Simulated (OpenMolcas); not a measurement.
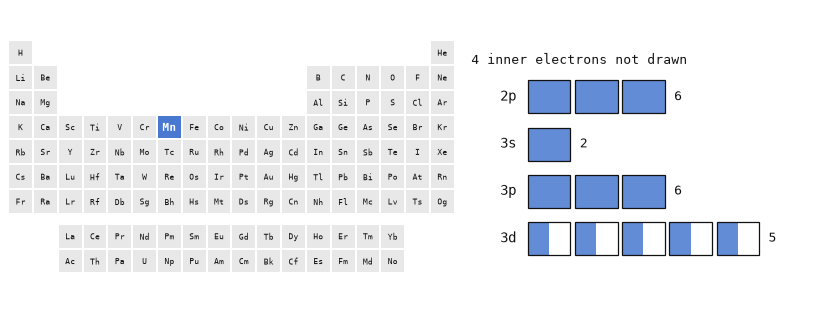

Left, the place of manganese in the periodic table; right, the outer shells of the leading configuration of the lowest level: a box for each of the 2l + 1 orbitals, shaded by the share of the shell that is filled, with the electron count at the right.

Mn²⁺: multiconfigurational calculation (part 1 of 2)

Mn²⁺, among 6 point charges of −2.2 e at 1.9 Å, trigonal prism (D3h), axial distortion 1.04, whose field is part of the energies. Computed at this level: state-averaged CASSCF, active space 5 electrons in the shell 3d, basis ANO-RCC-VTZP, DKH2 scalar Hamiltonian, spin-orbit coupling by RASSI with atomic mean-field integrals (OpenMolcas).

**Input**
```
&GATEWAY
Coord
1

Mn 0.0 0.0 0.0
Basis=ANO-RCC-VTZP
Group=NoSym
NoMove
AngMom=0.0 0.0 0.0
AMFI
XField
6 Angstrom 0
1.477912 0.000000 1.194059 -2.200000
-0.738956 1.279909 1.194059 -2.200000
-0.738956 -1.279909 1.194059 -2.200000
1.477912 0.000000 -1.194059 -2.200000
-0.738956 1.279909 -1.194059 -2.200000
-0.738956 -1.279909 -1.194059 -2.200000
&SEWARD
&RASSCF
FileOrb=start.orb
Symmetry=1
Spin=6
nActEl=5 0 0
Inactive=9
Ras2=5
CIRoot=1 1 1
SDav=1
CIMx=300
Iter=120 100
PrWF=0.3
OrbListing=Nothing
MaxOrb=0
SupSym
1
15 10 11 12 13 14 27 28 29 30 31 32 33 34 35 36
>>> COPY $Project.JobIph JOB001
&RASSCF
FileOrb=start.orb
Symmetry=1
Spin=4
nActEl=5 0 0
Inactive=9
Ras2=5
CIRoot=24 24 1
SDav=24
CIMx=300
Iter=120 100
PrWF=0.3
OrbListing=Nothing
MaxOrb=0
SupSym
1
15 10 11 12 13 14 27 28 29 30 31 32 33 34 35 36
>>> COPY $Project.JobIph JOB002
&RASSCF
FileOrb=start.orb
Symmetry=1
Spin=2
nActEl=5 0 0
Inactive=9
Ras2=5
CIRoot=75 75 1
SDav=75
CIMx=300
Iter=120 100
PrWF=0.3
OrbListing=Nothing
MaxOrb=0
SupSym
1
15 10 11 12 13 14 27 28 29 30 31 32 33 34 35 36
>>> COPY $Project.JobIph JOB003
&RASSI
NrOfJobIphs=3 1 24 75
1
1 2 3 4 5 6 7 8 9 10 11 12 13 14 15 16 17 18 19 20 21 22 23 24
1 2 3 4 5 6 7 8 9 10 11 12 13 14 15 16 17 18 19 20 21 22 23 24 25 26 27
28 29 30 31 32 33 34 35 36 37 38 39 40 41 42 43 44 45 46 47 48 49 50 51
52 53 54 55 56 57 58 59 60 61 62 63 64 65 66 67 68 69 70 71 72 73 74 75
IphNames
JOB001
JOB002
JOB003
EJob
SpinOrbit
DIPRint=1.0
SOCoupling=1000.0
Subsets=2
Property=9
'ANGMOM' 1 'ANGMOM' 2 'ANGMOM' 3 'MLTPL  1' 1 'MLTPL  1' 2 'MLTPL  1' 3
'AMFI' 1 'AMFI' 2 'AMFI' 3
SOProperty=3
'ANGMOM' 1 'ANGMOM' 2 'ANGMOM' 3
```

The file start.orb holds starting orbitals from an earlier step. A driver script formed the levels outside the program, from RASSI's spin-orbit matrix and the active-space energies, averaged over the components of each term or state.

Run as:
```bash
OMP_NUM_THREADS=1 MOLCAS_MEM=1689 MOLCAS_PROJECT=a pymolcas a.inp > a.log  # once for each step of the input, in one work folder
```

**Output (extracts)**
```
--- SEWARD ---
Basis set label: MN.ANO-RCC...6S5P3D2F1G.

      Electronic valence basis set:
      ------------------
      Associated Effective Charge  25.000000 au
      Associated Actual Charge     25.000000 au
      Nuclear Model: Point charge

      Shell  nPrim  nBasis  Cartesian Spherical Contaminant
         s      21       6        X
         p      15       5        X
         d      10       3                 X
         f       6       2                 X
         g       4       1                 X
                  Relativistic Douglas-Kroll-Hess integrals:
                    - DKH order of Hamiltonian: 2
                    - DKH order of Properties : 0
                  Atomic mean-field integrals
--- RASSCF ---
Wave function specifications:
      -----------------------------

      Number of closed shell electrons          18
      Number of electrons in active shells       5
      Max number of holes in RAS1 space          0
      Max nr of electrons in RAS3 space          0
      Number of inactive orbitals                9
      Number of active orbitals                  5
      Number of secondary orbitals              45
      Spin quantum number                      2.5
      State symmetry                             1
Orbital specifications:
      -----------------------

      Symmetry species                           1
                                                 a
      Frozen orbitals                            0
      Inactive orbitals                          9
      Active orbitals                            5
      RAS1 orbitals                              0
      RAS2 orbitals                              5
      RAS3 orbitals                              0
      Secondary orbitals                        45
      Deleted orbitals                           0
      Number of basis functions                 59
      Number of CSFs                             1
      Number of root(s) required                 1
      Iter CI   SX   CI       RASSCF       Energy    max ROT     max BLB   max BLB  Level Ln srch  Step   QN
          iter iter root      energy       change     param      element    value   shift minimum  type update
 Nr of preliminary CI iterations:   1
      Total energies have been shifted. Add                -1000.00 au
        1   1   16    1  -163.94658488    0.00E+00  -1.38E-01*  13  30 1  1.11E-01*  0.00   0.00    SX    NO
        2   1   18    1  -163.95709940   -1.05E-02*  3.02E-01*   8  22 1  1.16E-01*  0.00   0.00    SX    NO
        3   1   14    1  -163.86092171    9.62E-02*  2.50E-01*   9  23 1 -2.11E-01*  0.00   0.00    SX    NO
        4   1   18    1  -163.92889653   -6.80E-02* -2.57E-01*   8  22 1  2.40E-01*  0.00   0.00    SX    NO
        5   1   14    1  -163.83141885    9.75E-02* -7.96E-02    7  21 1 -2.75E-01*  0.00   0.36    LS   YES
        6   1   15    1  -163.92957935   -9.82E-02*  1.13E-01*   7  21 1 -1.06E-01*  0.00   2.06    QN   YES
        7   1   16    1  -163.97097418   -4.14E-02*  3.68E-02   12  29 1  1.61E-02*  0.00   1.06    QN   YES
        8   1   16    1  -163.97122608   -2.52E-04*  1.66E-02   12  34 1 -8.18E-03*  0.00   0.62    QN   YES
        9   1   15    1  -163.97147362   -2.48E-04*  2.63E-03    5  23 1 -2.63E-03*  0.00   0.84    QN   YES
       10   1   13    1  -163.97149000   -1.64E-05*  1.31E-03   11  33 1 -5.91E-04*  0.00   0.89    QN   YES
       11   1   13    1  -163.97149248   -2.49E-06*  1.74E-04    4  22 1  2.77E-04*  0.00   0.87    QN   YES
       12   1   12    1  -163.97149257   -8.10E-08* -1.00E-04    4  22 1 -2.98E-05   0.00   0.91    QN   YES
       13   1   11    1  -163.97149257   -1.26E-09   4.63E-05   12  34 1  2.49E-05   0.00   0.57    QN   YES
      Convergence after 13 iterations
       14   1   11    1  -163.97149257   -1.97E-09   4.63E-05    3  21 1  3.15E-06   0.00   0.57    QN   YES
      Natural orbitals and occupation numbers for root  1
      sym 1:   1.000000   1.000000   1.000000   1.000000   1.000000
::    RASSCF root number  1 Total energy:  -1163.97149257
--- RASSCF ---
Wave function specifications:
      -----------------------------

      Number of closed shell electrons          18
      Number of electrons in active shells       5
      Max number of holes in RAS1 space          0
      Max nr of electrons in RAS3 space          0
      Number of inactive orbitals                9
      Number of active orbitals                  5
      Number of secondary orbitals              45
      Spin quantum number                      1.5
      State symmetry                             1
Orbital specifications:
      -----------------------

      Symmetry species                           1
                                                 a
      Frozen orbitals                            0
      Inactive orbitals                          9
      Active orbitals                            5
      RAS1 orbitals                              0
      RAS2 orbitals                              5
      RAS3 orbitals                              0
      Secondary orbitals                        45
      Deleted orbitals                           0
      Number of basis functions                 59
      Number of CSFs                            24
      Number of root(s) required                24
      Iter CI   SX   CI       RASSCF       Energy    max ROT     max BLB   max BLB  Level Ln srch  Step   QN
          iter iter root      energy       change     param      element    value   shift minimum  type update
 Nr of preliminary CI iterations:   1
      Total energies have been shifted. Add                -1000.00 au
        1   1   10    0  -163.78784608    0.00E+00  -1.01E-01*  10  27 1 -2.23E-02*  0.00   0.00    SX    NO
        2   1   15    0  -163.78147187    6.37E-03*  1.27E-01*   7  22 1 -6.41E-02*  0.00   0.00    SX    NO
        3   1   18    0  -163.77851544    2.96E-03*  2.40E-01*   7  22 1  9.12E-02*  0.00   0.00    SX    NO
        4   1   15    0  -163.71910488    5.94E-02*  2.27E-01*   7  22 1 -1.80E-01*  0.00   0.00    SX    NO
        5   1   18    0  -163.75208601   -3.30E-02*  1.30E-01*   7  22 1  2.16E-01*  0.00   0.56    SX   YES
        6   1   14    0  -163.78168186   -2.96E-02*  3.65E-02   12  29 1  3.32E-02*  0.00   0.75    QN   YES
        7   1   15    0  -163.78670177   -5.02E-03*  4.66E-02    8  21 1 -3.81E-02*  0.00   1.44    QN   YES
        8   1   16    0  -163.78977541   -3.07E-03* -8.92E-03    8  21 1 -2.62E-02*  0.00   1.19    QN   YES
        9   1   15    0  -163.79027400   -4.99E-04* -4.74E-03    9  23 1 -6.49E-03*  0.00   1.11    QN   YES
       10   1   14    0  -163.79032655   -5.25E-05*  7.79E-04   12  34 1  6.92E-04*  0.00   0.90    QN   YES
       11   1   12    0  -163.79032798   -1.43E-06* -1.30E-04   12  29 1 -1.14E-04*  0.00   1.02    QN   YES
       12   1    9    0  -163.79032800   -2.17E-08* -1.78E-05    9  23 1 -1.85E-05   0.00   0.98    QN   YES
       13   1    7    0  -163.79032800   -8.56E-10   6.34E-06   12  34 1 -4.38E-06   0.00   0.85    QN   YES
      Convergence after 13 iterations
       14   1    7    0  -163.79032800   -4.27E-11   6.34E-06   12  34 1  4.65E-07   0.00   0.85    QN   YES
      Natural orbitals and occupation numbers for root  1
      sym 1:   1.146869   0.222943   0.997361   0.853131   1.779695
      Natural orbitals and occupation numbers for root  2
      sym 1:   1.146870   0.853130   1.779695   0.222944   0.997361
      Natural orbitals and occupation numbers for root  3
      sym 1:   1.283074   0.716926   1.000000   0.716926   1.283074
::    RASSCF root number  1 Total energy:  -1163.84492109
::    RASSCF root number  2 Total energy:  -1163.84492108
::    RASSCF root number  3 Total energy:  -1163.83664635
::    RASSCF root number  4 Total energy:  -1163.83664635
::    RASSCF root number  5 Total energy:  -1163.83068581
::    RASSCF root number  6 Total energy:  -1163.83068581
::    RASSCF root number  7 Total energy:  -1163.83038563
::    RASSCF root number  8 Total energy:  -1163.82881532
::    RASSCF root number  9 Total energy:  -1163.82881531
::    RASSCF root number 10 Total energy:  -1163.80841243
::    RASSCF root number 11 Total energy:  -1163.80841242
::    RASSCF root number 12 Total energy:  -1163.80824348
::    RASSCF root number 13 Total energy:  -1163.79683416
::    RASSCF root number 14 Total energy:  -1163.79409499
::    RASSCF root number 15 Total energy:  -1163.79409498
::    RASSCF root number 16 Total energy:  -1163.78319301
::    RASSCF root number 17 Total energy:  -1163.78319300
::    RASSCF root number 18 Total energy:  -1163.74089356
::    RASSCF root number 19 Total energy:  -1163.74089356
::    RASSCF root number 20 Total energy:  -1163.72438717
::    RASSCF root number 21 Total energy:  -1163.71859348
::    RASSCF root number 22 Total energy:  -1163.71859348
::    RASSCF root number 23 Total energy:  -1163.71775481
::    RASSCF root number 24 Total energy:  -1163.71775481
--- RASSCF ---
Wave function specifications:
      -----------------------------

      Number of closed shell electrons          18
      Number of electrons in active shells       5
      Max number of holes in RAS1 space          0
      Max nr of electrons in RAS3 space          0
      Number of inactive orbitals                9
      Number of active orbitals                  5
      Number of secondary orbitals              45
      Spin quantum number                      0.5
      State symmetry                             1
Orbital specifications:
      -----------------------

      Symmetry species                           1
                                                 a
      Frozen orbitals                            0
      Inactive orbitals                          9
      Active orbitals                            5
      RAS1 orbitals                              0
      RAS2 orbitals                              5
      RAS3 orbitals                              0
      Secondary orbitals                        45
      Deleted orbitals                           0
      Number of basis functions                 59
      Number of CSFs                            75
      Number of root(s) required                75
      Iter CI   SX   CI       RASSCF       Energy    max ROT     max BLB   max BLB  Level Ln srch  Step   QN
          iter iter root      energy       change     param      element    value   shift minimum  type update
 Nr of preliminary CI iterations:   1
      Total energies have been shifted. Add                -1000.00 au
        1   1   13    0  -163.68315617    0.00E+00   4.56E-02   10  27 1 -1.36E-02*  0.00   0.00    SX    NO
        2   1   16    0  -163.68165147    1.50E-03* -6.35E-02    8  21 1 -3.64E-02*  0.00   0.00    SX    NO
        3   1   20    0  -163.67945373    2.20E-03*  1.17E-01*   8  21 1  5.47E-02*  0.00   0.00    SX    NO
        4   1   16    0  -163.66365934    1.58E-02*  1.40E-01*   8  21 1 -1.02E-01*  0.00   0.00    SX    NO
        5   1   23    0  -163.66322128    4.38E-04* -9.54E-02    8  21 1  1.38E-01*  0.00   0.48    SX   YES
        6   1   14    0  -163.68216676   -1.89E-02*  1.82E-02   12  29 1  1.27E-02*  0.00   0.82    QN   YES
        7   1   16    0  -163.68332825   -1.16E-03* -1.54E-02    7  22 1 -1.86E-02*  0.00   1.29    QN   YES
        8   1   16    0  -163.68394904   -6.21E-04* -5.79E-03    8  21 1 -1.24E-02*  0.00   1.49    QN   YES
        9   1   14    0  -163.68409553   -1.46E-04*  1.23E-03    9  23 1 -1.66E-03*  0.00   0.99    QN   YES
       10   1   13    0  -163.68410064   -5.11E-06* -1.92E-04    8  21 1 -2.24E-04*  0.00   1.05    QN   YES
       11   1   10    0  -163.68410069   -5.64E-08* -4.46E-05   12  34 1  3.28E-05   0.00   0.98    QN   YES
       12   1    9    0  -163.68410069   -1.92E-09   6.52E-06    9  23 1  6.35E-06   0.00   0.87    QN   YES
      Convergence after 12 iterations
       13   1    9    0  -163.68410069   -9.39E-11   6.52E-06    6  17 1  4.12E-07   0.00   0.87    QN   YES
      Natural orbitals and occupation numbers for root  1
      sym 1:   0.957717   0.242442   1.838629   0.242442   1.718770
      Natural orbitals and occupation numbers for root  2
      sym 1:   1.718770   0.242442   1.838629   0.242442   0.957717
      Natural orbitals and occupation numbers for root  3
      sym 1:   1.189713   0.595791   1.428992   0.595792   1.189712
::    RASSCF root number  1 Total energy:  -1163.78827061
::    RASSCF root number  2 Total energy:  -1163.78827061
::    RASSCF root number  3 Total energy:  -1163.78259138
::    RASSCF root number  4 Total energy:  -1163.78259138
::    RASSCF root number  5 Total energy:  -1163.77779903
::    RASSCF root number  6 Total energy:  -1163.77779903
::    RASSCF root number  7 Total energy:  -1163.77698745
::    RASSCF root number  8 Total energy:  -1163.77698745
::    RASSCF root number  9 Total energy:  -1163.77150413
::    RASSCF root number 10 Total energy:  -1163.77150413
::    RASSCF root number 11 Total energy:  -1163.77086709
::    RASSCF root number 12 Total energy:  -1163.76644732
::    RASSCF root number 13 Total energy:  -1163.76644732
::    RASSCF root number 14 Total energy:  -1163.76078002
::    RASSCF root number 15 Total energy:  -1163.76078002
::    RASSCF root number 16 Total energy:  -1163.75179650
::    RASSCF root number 17 Total energy:  -1163.75179650
::    RASSCF root number 18 Total energy:  -1163.75108365
::    RASSCF root number 19 Total energy:  -1163.75108365
::    RASSCF root number 20 Total energy:  -1163.74195073
::    RASSCF root number 21 Total energy:  -1163.74195072
::    RASSCF root number 22 Total energy:  -1163.74014690
::    RASSCF root number 23 Total energy:  -1163.73988168
::    RASSCF root number 24 Total energy:  -1163.73105251
::    RASSCF root number 25 Total energy:  -1163.73105250
::    RASSCF root number 26 Total energy:  -1163.72688288
::    RASSCF root number 27 Total energy:  -1163.72590638
::    RASSCF root number 28 Total energy:  -1163.72590638
::    RASSCF root number 29 Total energy:  -1163.72582277
::    RASSCF root number 30 Total energy:  -1163.72444968
```

(Continued in part 2.) Outcome of the run: converged.

Timing: the OpenMolcas run behind this took 30 s of wall time on one thread of Arm Neoverse V1. The host was shared with other jobs, which can slow a run.
